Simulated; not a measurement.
# Monolayer SiS₂: bands and energy distribution curves

A single sheet of SiS₂, cut from the crystal (space group P2₁/c), with relaxed atoms (a = 7.947 Å and b = 5.880 Å in the plane). On the left, the states along lines of the zone; on the right, cuts at fixed wave vector, each scaled to its own maximum. Calculated with the PBEsol functional (a plane-wave cutoff of 420 eV and 4 × 6 × 1 k-points). Zero is the highest filled state on the path.

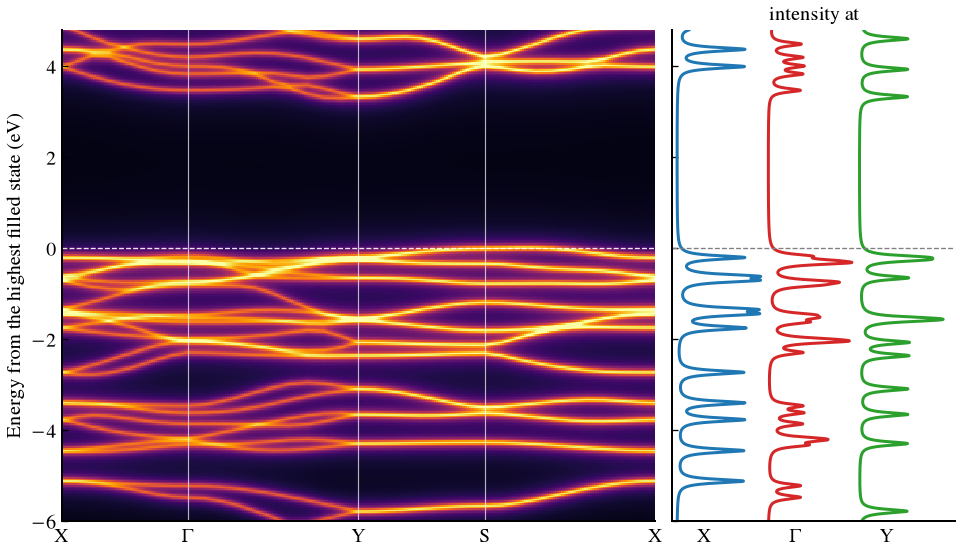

The highest filled state on the path lies at S, the lowest empty one between Y and Γ, about 10 % of the way from Y: an indirect gap of 3.29 eV, with 3.49 eV for the smallest vertical step, between Y and Γ, about 10 % of the way from Y. The curve at X has its uppermost filled peaks at −0.21, −0.62, −0.70 and −1.35 eV.

For this picture levels are drawn 100 meV wide (full width at half height), and joined by number between the computed points, so a crossing can look like a narrow gap; bright means much weight. Kohn–Sham levels stand in for the energies that photoemission would measure, and matrix elements, which fade or hide some bands in a real spectrum, are left out. Photoemission itself sees only the part below zero. Whether SiS₂ takes this crystal structure at room conditions isn't tested here. Gaps from this functional are too small as a rule. Spin–orbit coupling is left out.

Cost of the run (SCF, states at listed k-points and DOS, PBEsol, SiS2, 12 atoms, k-mesh 4×6×1, cutoff 420 eV): 48 s of wall time on 4 threads of Arm Neoverse V1, shared host.
